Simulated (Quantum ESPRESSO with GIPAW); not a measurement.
# NbPO5: what the 31P spectrum says of the structure

A crystal of composition NbPO5 (one database entry, not always the ambient form) has the 31P spectrum and parameters below, calculated by GIPAW (PBEsol; shifts against H3PO4 85%, scatter of the reference line 0.8 ppm; spans on the shift scale).

Simulated spectrum, 31P MAS at 10 kHz, 23.5 T (405.4 MHz), lines broadened by 1.2 ppm; rigid lattice, with dipolar and J couplings left out: a single narrow line at -28.9 ppm.

```csv
line,δ_iso (ppm),relative area,span (ppm),skew
A,-28.9,1,6.6,1.00
```

**Question.** What do these values say of the surroundings and site symmetry of P?

A: skew ±1 point to an axis of order three or more.  The structure behind these values (space group P4/n; other structures could give like values):

```csv
line,surroundings,neighbours,bonds (Å),site symmetry
A,"PO4, Q0",4,1.536,-4
```

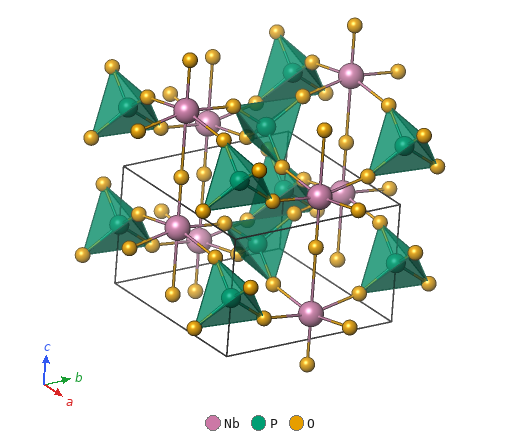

The structure (niobium pink, phosphorus teal, oxygen orange). 1×1×2 cells are drawn. Some periodic images of atoms are drawn too.

Measured cost of this study's runs, whether or not they are used above (PBEsol, NbPO5, 14 atoms, k-mesh 4×4×6, cutoff 55 Ry), all on 4 MPI ranks of Intel Xeon Platinum 8259CL at 2.50GHz (Skylake/Cascade Lake), shared host:

| program | run | wall time |
| --- | --- | --- |
| Quantum ESPRESSO's pw.x | SCF | 9.5 min |
| Quantum ESPRESSO's gipaw.x | NMR shieldings | 28 min |

Each time is that of one step. Some steps read the files of earlier runs, which need not all be listed here.

[Banner, clock, file and message-heading lines were taken out of the pw.x and gipaw.x logs.]

[Logs are printed without paths, hosts, clocks, repeated set-up lines and the standing remarks that a program may print on its own settings, such as how far it seeks lower states.]

[Hosts, paths, dates, database ids (printed as entryN), source tags and the programs' standing remarks are cut or masked in the printed files.]

[This study's Quantum ESPRESSO runs used a patched development version (8.0dev).]
